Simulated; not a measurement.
**InGaAs2: random displacements**

This session takes InGaAs2 and sets out to compute energies and forces of randomly disturbed cells.

Program: an electronic-structure code. Level of theory: DFT r2SCAN, scalar-relativistic, plane waves, PAW. These are calculated values, not measurements.

## Step 1: The structure to begin with

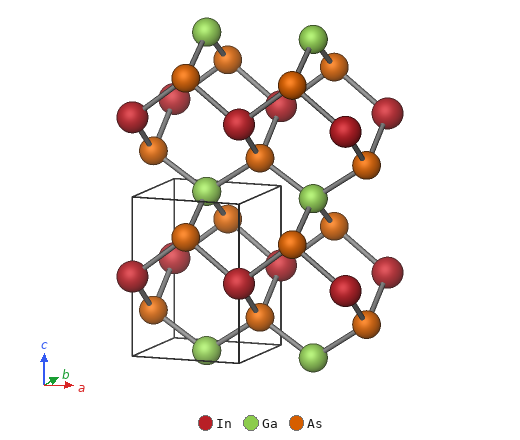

Start, viewed slightly off an axis; indium red, gallium green, arsenic orange. 2×1×2 cells are drawn. Atoms on the faces are drawn again on the opposite ones.

As a file:

```cif
data_structure
_symmetry_space_group_name_H-M 'P 1'
_symmetry_Int_Tables_number 1
_cell_length_a 4.2250
_cell_length_b 4.2250
_cell_length_c 5.9621
_cell_angle_alpha 90.000
_cell_angle_beta 90.000
_cell_angle_gamma 90.000
_cell_volume 106.43
loop_
_atom_site_label
_atom_site_type_symbol
_atom_site_fract_x
_atom_site_fract_y
_atom_site_fract_z
_atom_site_occupancy
In1 In 0.00000 0.00000 0.50000 1
Ga1 Ga 0.50000 0.50000 0.00000 1
As1 As 0.50000 0.00000 0.76848 1
As2 As 0.00000 0.50000 0.23153 1
```

It goes back to an entry of the Materials Project, which need not be the stable form.

The cell is taken as given, not relaxed at this level.

## Step 2: Zero of energy

Reference values: F = -19132.8042 eV; pressure -2.37 GPa; largest force 0.057 eV/Å; gap on the mesh 0.06 eV. It was computed beforehand with the settings of the runs below.

## Step 3: Setting up random displacements

All atoms are moved at random with no net shift, in some cells together with a random strain.

## Step 4: rms move = 0.454 Å

input.yaml reads:

```yaml
crystal:
  lattice:
    - [4.4704762758, 0.0891696999, 0.1270945315]
    - [0.0891696999, 4.1250359517, 0.0458294191]
    - [0.1793505779, 0.0646725922, 6.0807880982]
  atoms:
    - { symbol: In, position: [-0.0208565031, 0.0996451182, 0.5005050718] }
    - { symbol: Ga, position: [0.5382837064, 0.5492563949, -0.0138855313] }
    - { symbol: As, position: [0.5211363839, 0.0151133207, 0.7992421324] }
    - { symbol: As, position: [-0.0385635872, 0.3359851662, 0.2141383271] }
basis:
  ecutwfc: 500
kpoints:
  mp_grid: { grid: [8, 8, 6] }
hamiltonian:
  xc: r2scan
scf:
  occupations: { method: gaussian, width: 0.03 }
output:
  forces: true
  stress: true
  eigenvalues: true
```

Run with:

```sh
$ dft run input.yaml --threads 2 --pin off --max-ram 5120MiB --backend cpu --events-out ev --progress --plain --runs-dir out
```

The program printed:

```text
Warning: RAYON_NUM_THREADS=2 ignored (pool sized by the plan → 2); use --threads N
Engine: dft, aarch64-unknown-linux-gnu
Pseudopotentials: kind: paw
Pseudopotential: In, paw, valence charge 13, recommended cutoff 500 eV (meta_gga), In.paw
Pseudopotential: Ga, paw, valence charge 13, recommended cutoff 500 eV (meta_gga), Ga.paw
Pseudopotential: As, paw, valence charge 15, recommended cutoff 500 eV (meta_gga), As.paw
Functional definition: r2SCAN
  parameter k0 = 0.174
  parameter k1 = 0.065
  parameter a1 = 4.9479
  exchange = r2scan_x(k0 = k0, k1 = k1, a1 = a1)
  correlation = r2scan_c
Crystal: 4 atoms, lattice volume = 111.981 Å³
Basis set: ecut = 500 eV, 2851 PW (Γ), exchange–correlation on 144×128×180 points (64 copies of the dense FFT grid, shifted against one another)
Bands: 34, of which v1, the nominal top of the filled ones, is band 28 counted from 1 (27 counted from 0)
Symmetry: 1 space group operations
Space group: P1 (ITA 1), of the structure as read, at distance tolerance 4.8e-5 Å
k-points: 196 of 384 (time reversal used)
Non-local potential: In, projectors of the file, l = 0: 2, l = 1: 2, l = 2: 2, l = 3: 2
Non-local potential: Ga, projectors of the file, l = 0: 2, l = 1: 2, l = 2: 3, l = 3: 1
Non-local potential: As, projectors of the file, l = 0: 2, l = 1: 2, l = 2: 3, l = 3: 1
PAW form: soft (Blöchl's): semilocal exchange-correlation on the pseudo side does not see the compensation charge
PAW frozen core: In, regenerated for the run's functional (the file was generated under x = pbe(κ = 0.804, μ = 0.2195149727645171), c = pbe(β = 0.06672455060314922))
PAW frozen core: Ga, regenerated for the run's functional (the file was generated under x = pbe(κ = 0.804, μ = 0.2195149727645171), c = pbe(β = 0.06672455060314922))
PAW frozen core: As, regenerated for the run's functional (the file was generated under x = pbe(κ = 0.804, μ = 0.2195149727645171), c = pbe(β = 0.06672455060314922))
PAW one-centre angular grid: In, 590 points (default); XC on 289 of its mesh's 2783 points in the sphere
PAW one-centre angular grid: Ga, 590 points (default); XC on 160 Gauss nodes
PAW one-centre angular grid: As, 590 points (default); XC on 160 Gauss nodes
Initial density: superposition of atomic densities (neutral atoms: chi_scale 0, normalization atom), corrected by the library's trained network
Initial wavefunctions: pseudopotential atomic-orbital guess
Functional: x = r2scan, c = r2scan; τ floored in thin density (d = 2e-4 eV/Å³)
SCF iter   1: F=—  HF=-19127.821699 eV  |F-HF|=—  |Δ(HF+E_count)|=         —  Δρ=7.87e-3  dr2=6.04e-2  dr2_τ=2.51e-2  ethr=1.77e-3  ⟨swp⟩=6.9  Hψ=31322  notcnv=0  defer=1
preconditioner: auto → Resta (q_TF=auto, 2.431 Å⁻¹)  ε∞=3.0  [insulator: Δε(μ)=0.067 eV  Ē_g=14.835 eV  σ=0.030 eV  W_gap=0.89  n_scr=28 (ndim 8)  ℏωp=21.1 eV  f_vac=0.103  D(μ)=0.11/eV (n_scr^D=0)  ε∞_Penn≈3.0]
SCF iter   2: F=—  HF=-19127.830768 eV  |F-HF|=—  |Δ(HF+E_count)|=   9.07e-3  Δρ=3.13e-3  dr2=8.60e-3  dr2_τ=2.45e-4  ethr=1.08e-4  ⟨swp⟩=3.0  Hψ=14349  notcnv=0  defer=315
SCF iter   3: F=—  HF=-19127.831416 eV  |F-HF|=—  |Δ(HF+E_count)|=   6.48e-4  Δρ=1.48e-3  dr2=1.76e-3  dr2_τ=2.31e-5  ethr=1.54e-5  ⟨swp⟩=3.0  Hψ=11718  notcnv=0  defer=119
automatic band count: iteration 3 solves 33 bands in place of 34: the levels show a gap, and the empty bands left out lie too high to hold charge; the band table lists the bands solved (type scf.n_extra_bands for more)
SCF iter   4: F=—  HF=-19127.831637 eV  |F-HF|=—  |Δ(HF+E_count)|=   2.21e-4  Δρ=3.05e-4  dr2=1.03e-4  dr2_τ=2.26e-6  ethr=3.13e-6  ⟨swp⟩=2.0  Hψ=9681  notcnv=0  defer=119
SCF iter   5: F=—  HF=-19127.831687 eV  |F-HF|=—  |Δ(HF+E_count)|=   4.99e-5  Δρ=1.13e-4  dr2=1.53e-5  dr2_τ=2.88e-7  ethr=1.85e-7  ⟨swp⟩=2.0  Hψ=9682  notcnv=0  defer=119
SCF iter   6: F=—  HF=-19127.831696 eV  |F-HF|=—  |Δ(HF+E_count)|=   9.12e-6  Δρ=5.12e-5  dr2=2.63e-6  dr2_τ=4.90e-8  ethr=2.73e-8  ⟨swp⟩=2.0  Hψ=10858  notcnv=0  defer=119
SCF iter   7: F=—  HF=-19127.831698 eV  |F-HF|=—  |Δ(HF+E_count)|=   2.32e-6  Δρ=1.14e-5  dr2=1.59e-7  dr2_τ=3.70e-9  ethr=4.70e-9  ⟨swp⟩=2.0  Hψ=10858  notcnv=0  defer=119
SCF iter   8: F=-19127.831699 eV  HF=-19127.831699 eV  |F-HF|=1.31e-8  |Δ(HF+E_count)|=   1.86e-7  Δρ=3.98e-6  dr2=2.79e-8  dr2_τ=6.98e-10  ethr=1.79e-10  ⟨swp⟩=8.9  Hψ=28595  notcnv=0
SCF 1 converged in 8 iterations: F = -19127.831699 eV  dr2 = 2.79e-8
SCF converged after 8 iterations
Free energy (F): -19127.831699 eV
Harris-Foulkes:  -19127.831699 eV  (|F-HF|=1.31e-8)
Internal energy: -19127.831573 eV  (E = F + TS)
E sigma→0 (E₀):  -19127.831636 eV
Entropy (-TS):   -0.000125 eV (-0.031 meV/atom)
Fermi energy:    6.903357 eV
--- Per-component energies (eV) ---
  E_band       = -747.956589
  E_kinetic    = 566.824737
  E_local      = -7914.931792  (includes V_loc(G=0)·N_el)
  E_nonlocal   = -546.005724
  E_hartree    = 3877.895016
  E_xc         = -412.622966
  E_vxc        = -336.325171  (∫ρ·V_xc dr)
  E_paw        = -9881.074916  (= ΣΔE_a)
  E_vpaw       = -292.989235  (= ΣTr[D̂ρ^β])
  E_aug_tail   = -0.000044  (compensation charges beyond the density's cutoff)
  E_vtau       = 19.678635  (kinetic-family band-sum trace: ∫τ·v_τ [+ j·A + Jᵃ·Aᵃ] dr)
  E_ewald      = -4815.313544
  E_core_change = -2.602340  (= ΣΔE_core)
  E_smearing   = -0.000125  (= −TS)
  E_closure    = -0.000000  (closes the sum)
  Σ components = -19127.831699   (vs F -19127.831699, Δ=0.00e0)
--- Forces (eV/Å), atoms counted from 1 ---
  atom   1  In     0.87373437    -6.93837442    12.31600490
  atom   2  Ga    -0.30751709    -2.79950788     2.08917078
  atom   3  As    -0.64384252     2.12071198    -2.21203992
  atom   4  As     0.07760236     7.61717687   -12.19317677
  max |Σ_I F_I| component: 4.10e-5 eV/Å
--- Stress (GPa, compression-positive) ---
       -6.032314      -1.606481       0.145219
       -1.606481      10.274241     -17.158139
        0.145218     -17.158139      28.271362
  P = ⅓ Tr σ = 10.8378 GPa (108.378 kbar)
--- Band table (eV; the first three rows and the last of 196) ---
  k-point 0: bands = ["-29.5700", "-29.5428", "-29.5344", "-29.4956", "-29.4943", "-29.3728", "-29.2626", "-29.2170", "-29.0704", "-29.0694", "-10.1145", "-9.3300", "-9.2327", "-9.1920", "-9.1717", "-9.1548", "-9.1403", "-9.1167", "-8.8837", "-8.8377", "-5.8672", "-3.9583", "0.2137", "3.5974", "4.0038", "5.5886", "5.8196", "6.4593", "6.9434", "8.3870", "8.5865", "10.0809", "11.0657"]
  k-point 1: bands = ["-29.5700", "-29.5428", "-29.5344", "-29.4956", "-29.4943", "-29.3728", "-29.2626", "-29.2170", "-29.0704", "-29.0694", "-10.1126", "-9.3303", "-9.2287", "-9.1908", "-9.1731", "-9.1574", "-9.1411", "-9.1168", "-8.8840", "-8.8378", "-5.8102", "-4.1130", "0.4881", "3.5242", "4.0381", "4.9103", "6.1323", "6.3282", "7.2818", "8.3824", "8.5882", "10.4771", "10.7754"]
  k-point 2: bands = ["-29.5700", "-29.5428", "-29.5344", "-29.4956", "-29.4943", "-29.3728", "-29.2626", "-29.2170", "-29.0704", "-29.0694", "-10.1088", "-9.3309", "-9.2190", "-9.1896", "-9.1753", "-9.1640", "-9.1426", "-9.1169", "-8.8845", "-8.8378", "-5.6666", "-4.4304", "1.1784", "2.9877", "4.2167", "4.5383", "5.6735", "6.3459", "7.8571", "8.4194", "8.9350", "9.9617", "11.6920"]
  k-point 195: bands = ["-29.5699", "-29.5427", "-29.5343", "-29.4954", "-29.4944", "-29.3728", "-29.2627", "-29.2166", "-29.0699", "-29.0695", "-10.1167", "-9.3394", "-9.2176", "-9.1787", "-9.1613", "-9.1532", "-9.1318", "-9.1280", "-8.8615", "-8.8346", "-4.3210", "-3.9295", "-0.5772", "1.5988", "2.8731", "3.3644", "4.4329", "4.7573", "8.9349", "9.2366", "10.4115", "11.4325", "11.4713"]
```

Run time: 98 s. Hardware: 2 threads of Arm Neoverse V1, shared host; peak memory 1 GiB.

## Step 5: At rms move = 0.121 Å

input.yaml reads:

```yaml
crystal:
  lattice:
    - [4.2250012014, 0.0, 0.0]
    - [0.0, 4.2250012014, 0.0]
    - [0.0, 0.0, 5.962148]
  atoms:
    - { symbol: In, position: [0.0040767524, -0.005432085, 0.474777361] }
    - { symbol: Ga, position: [0.4909134312, 0.5131782785, 0.0103277954] }
    - { symbol: As, position: [0.4870432845, 0.0096174716, 0.7658342088] }
    - { symbol: As, position: [0.0179665318, 0.4826363348, 0.2490606347] }
basis:
  ecutwfc: 500
kpoints:
  mp_grid: { grid: [8, 8, 6] }
hamiltonian:
  xc: r2scan
scf:
  occupations: { method: gaussian, width: 0.03 }
output:
  forces: true
  stress: true
  eigenvalues: true
  write_density: true
  write_potential: true
  elf: true
  volumetric_format: npy
```

Run with:

```sh
$ dft run input.yaml --threads 2 --pin off --max-ram 5120MiB --backend cpu --events-out ev --progress --plain --runs-dir out
```

The program printed:

```text
Warning: RAYON_NUM_THREADS=2 ignored (pool sized by the plan → 2); use --threads N
Engine: dft, aarch64-unknown-linux-gnu
Pseudopotentials: kind: paw
Pseudopotential: In, paw, valence charge 13, recommended cutoff 500 eV (meta_gga), In.paw
Pseudopotential: Ga, paw, valence charge 13, recommended cutoff 500 eV (meta_gga), Ga.paw
Pseudopotential: As, paw, valence charge 15, recommended cutoff 500 eV (meta_gga), As.paw
Functional definition: r2SCAN
  parameter k0 = 0.174
  parameter k1 = 0.065
  parameter a1 = 4.9479
  exchange = r2scan_x(k0 = k0, k1 = k1, a1 = a1)
  correlation = r2scan_c
Crystal: 4 atoms, lattice volume = 106.428 Å³
Basis set: ecut = 500 eV, 2725 PW (Γ), exchange–correlation on 128×128×180 points (64 copies of the dense FFT grid, shifted against one another)
Bands: 34, of which v1, the nominal top of the filled ones, is band 28 counted from 1 (27 counted from 0)
Symmetry: 1 space group operations
Space group: P1 (ITA 1), of the structure as read, at distance tolerance 4.7e-5 Å
k-points: 196 of 384 (time reversal used)
Non-local potential: In, projectors of the file, l = 0: 2, l = 1: 2, l = 2: 2, l = 3: 2
Non-local potential: Ga, projectors of the file, l = 0: 2, l = 1: 2, l = 2: 3, l = 3: 1
Non-local potential: As, projectors of the file, l = 0: 2, l = 1: 2, l = 2: 3, l = 3: 1
PAW form: soft (Blöchl's): semilocal exchange-correlation on the pseudo side does not see the compensation charge
PAW frozen core: In, regenerated for the run's functional (the file was generated under x = pbe(κ = 0.804, μ = 0.2195149727645171), c = pbe(β = 0.06672455060314922))
PAW frozen core: Ga, regenerated for the run's functional (the file was generated under x = pbe(κ = 0.804, μ = 0.2195149727645171), c = pbe(β = 0.06672455060314922))
PAW frozen core: As, regenerated for the run's functional (the file was generated under x = pbe(κ = 0.804, μ = 0.2195149727645171), c = pbe(β = 0.06672455060314922))
PAW one-centre angular grid: In, 590 points (default); XC on 289 of its mesh's 2783 points in the sphere
PAW one-centre angular grid: Ga, 590 points (default); XC on 160 Gauss nodes
PAW one-centre angular grid: As, 590 points (default); XC on 160 Gauss nodes
Initial density: superposition of atomic densities (neutral atoms: chi_scale 0, normalization atom), corrected by the library's trained network
Initial wavefunctions: pseudopotential atomic-orbital guess
Functional: x = r2scan, c = r2scan; τ floored in thin density (d = 2e-4 eV/Å³)
SCF iter   1: F=—  HF=-19132.460886 eV  |F-HF|=—  |Δ(HF+E_count)|=         —  Δρ=6.80e-3  dr2=2.37e-2  dr2_τ=1.18e-2  ethr=1.77e-3  ⟨swp⟩=6.4  Hψ=27424  notcnv=0
preconditioner: auto → Resta (q_TF=auto, 2.451 Å⁻¹)  ε∞=3.1  [insulator: Δε(μ)=0.075 eV  Ē_g=14.868 eV  σ=0.030 eV  W_gap=0.92  n_scr=28 (ndim 8)  ℏωp=21.6 eV  f_vac=0.109  D(μ)=0.06/eV (n_scr^D=0)  ε∞_Penn≈3.1]
SCF iter   2: F=—  HF=-19132.471944 eV  |F-HF|=—  |Δ(HF+E_count)|=   1.11e-2  Δρ=2.27e-3  dr2=3.85e-3  dr2_τ=1.10e-4  ethr=4.24e-5  ⟨swp⟩=2.5  Hψ=14688  notcnv=0  defer=321
SCF iter   3: F=—  HF=-19132.471981 eV  |F-HF|=—  |Δ(HF+E_count)|=   3.64e-5  Δρ=1.43e-3  dr2=1.34e-3  dr2_τ=1.86e-5  ethr=6.87e-6  ⟨swp⟩=2.1  Hψ=7894  notcnv=0  defer=321
SCF iter   4: F=—  HF=-19132.472145 eV  |F-HF|=—  |Δ(HF+E_count)|=   1.65e-4  Δρ=2.54e-4  dr2=9.24e-5  dr2_τ=1.43e-6  ethr=2.39e-6  ⟨swp⟩=2.1  Hψ=9219  notcnv=0  defer=321
SCF iter   5: F=—  HF=-19132.472164 eV  |F-HF|=—  |Δ(HF+E_count)|=   1.83e-5  Δρ=8.73e-5  dr2=1.15e-5  dr2_τ=1.64e-7  ethr=1.65e-7  ⟨swp⟩=2.0  Hψ=11831  notcnv=0  defer=321
SCF iter   6: F=—  HF=-19132.472166 eV  |F-HF|=—  |Δ(HF+E_count)|=   2.64e-6  Δρ=4.00e-5  dr2=2.28e-6  dr2_τ=2.98e-8  ethr=2.06e-8  ⟨swp⟩=2.0  Hψ=11831  notcnv=0  defer=321
SCF iter   7: F=-19132.472167 eV  HF=-19132.472167 eV  |F-HF|=4.17e-8  |Δ(HF+E_count)|=   1.22e-6  Δρ=7.47e-6  dr2=6.45e-8  dr2_τ=1.42e-9  ethr=1.79e-10  ⟨swp⟩=11.9  Hψ=47515  notcnv=0
SCF 1 converged in 7 iterations: F = -19132.472167 eV  dr2 = 6.45e-8
SCF converged after 7 iterations
Free energy (F): -19132.472167 eV
Harris-Foulkes:  -19132.472167 eV  (|F-HF|=4.17e-8)
Internal energy: -19132.472146 eV  (E = F + TS)
E sigma→0 (E₀):  -19132.472157 eV
Entropy (-TS):   -0.000022 eV (-0.005 meV/atom)
Fermi energy:    7.248277 eV
--- Per-component energies (eV) ---
  E_band       = -700.595162
  E_kinetic    = 562.594635
  E_local      = -7406.448216  (includes V_loc(G=0)·N_el)
  E_nonlocal   = -544.930649
  E_hartree    = 3651.007542
  E_xc         = -410.173781
  E_vxc        = -332.815411  (∫ρ·V_xc dr)
  E_paw        = -9885.222416  (= ΣΔE_a)
  E_vpaw       = -300.279031  (= ΣTr[D̂ρ^β])
  E_aug_tail   = -0.000045  (compensation charges beyond the density's cutoff)
  E_vtau       = 19.274669  (kinetic-family band-sum trace: ∫τ·v_τ [+ j·A + Jᵃ·Aᵃ] dr)
  E_ewald      = -5096.696876
  E_core_change = -2.602340  (= ΣΔE_core)
  E_smearing   = -0.000022  (= −TS)
  E_closure    = -0.000000  (closes the sum)
  Σ components = -19132.472167   (vs F -19132.472167, Δ=0.00e0)
--- Forces (eV/Å), atoms counted from 1 ---
  atom   1  In    -0.32413426    -0.63833290     2.03650616
  atom   2  Ga     0.53469369    -0.15719571    -0.66675493
  atom   3  As     0.44465565    -0.05933592     0.10461611
  atom   4  As    -0.65522584     0.85486237    -1.47438729
  max |Σ_I F_I| component: 1.99e-5 eV/Å
--- Stress (GPa, compression-positive) ---
       -3.481957       0.163672      -0.297111
        0.163673       1.211791      -1.012376
       -0.297111      -1.012376      -1.508044
  P = ⅓ Tr σ = -1.2594 GPa (-12.594 kbar)
--- Band table (eV; the first three rows and the last of 196) ---
  k-point 0: bands = ["-28.8580", "-28.8498", "-28.8387", "-28.8316", "-28.8258", "-28.4637", "-28.4588", "-28.4419", "-28.4327", "-28.4302", "-8.2251", "-8.1457", "-8.1352", "-8.1062", "-8.0828", "-8.0478", "-7.9062", "-7.8197", "-7.7812", "-7.7664", "-5.3726", "-3.1708", "0.8280", "4.4863", "4.5859", "6.7692", "7.0364", "7.0952", "7.2846", "8.7824", "9.2114", "11.0615", "11.2317", "11.3050"]
  k-point 1: bands = ["-28.8580", "-28.8498", "-28.8387", "-28.8316", "-28.8258", "-28.4637", "-28.4588", "-28.4419", "-28.4327", "-28.4302", "-8.2212", "-8.1453", "-8.1345", "-8.1061", "-8.0828", "-8.0546", "-7.9073", "-7.8203", "-7.7808", "-7.7665", "-5.2821", "-3.3933", "1.1733", "4.5843", "4.6697", "5.7288", "6.5823", "6.9872", "8.3164", "8.8316", "9.4058", "10.9238", "11.4799", "11.6769"]
  k-point 2: bands = ["-28.8580", "-28.8498", "-28.8387", "-28.8316", "-28.8258", "-28.4637", "-28.4588", "-28.4419", "-28.4327", "-28.4302", "-8.2123", "-8.1447", "-8.1332", "-8.1061", "-8.0829", "-8.0687", "-7.9095", "-7.8216", "-7.7799", "-7.7665", "-5.0352", "-3.8639", "2.0199", "4.3649", "4.8699", "4.9780", "6.0627", "6.4650", "8.8573", "9.3538", "9.7939", "10.5924", "12.4234", "12.5731"]
  k-point 195: bands = ["-28.8574", "-28.8502", "-28.8390", "-28.8317", "-28.8253", "-28.4639", "-28.4581", "-28.4421", "-28.4330", "-28.4293", "-8.2508", "-8.1715", "-8.1157", "-8.0961", "-8.0939", "-8.0128", "-7.8937", "-7.8323", "-7.8074", "-7.7519", "-3.4737", "-2.9195", "0.5984", "1.1897", "3.9450", "4.0201", "4.0747", "4.2111", "11.0098", "11.3543", "11.8096", "12.1134", "12.3324", "12.9200"]
```

It took 1.8 min on 2 threads of Arm Neoverse V1, shared host; peak memory 0.97 GiB.

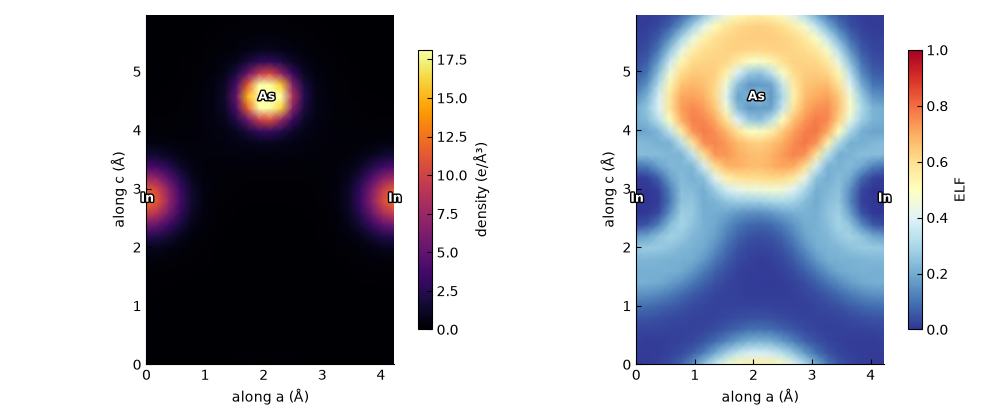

Density (left) and ELF (right) in a lattice plane of the grid's cell (edges 4.23 and 5.96 Å, at 0.010 of the third edge), which holds In and As. Only atoms in the plane are labelled; the density scale stops at 18.11 e/Å³. Both are smooth fields of the valence electrons: close to the nuclei they are not physical.

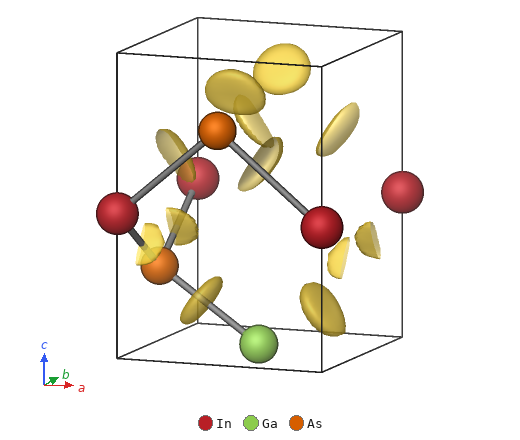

Surface of ELF = 0.73, drawn in one cell.

Maxima of ELF outside the ion cores: 0.79 on the As–Ga line, 1.1 Å from As; 0.79 on the As–In line, 1.2 Å from As.

(Continued in part 2 of 2.)
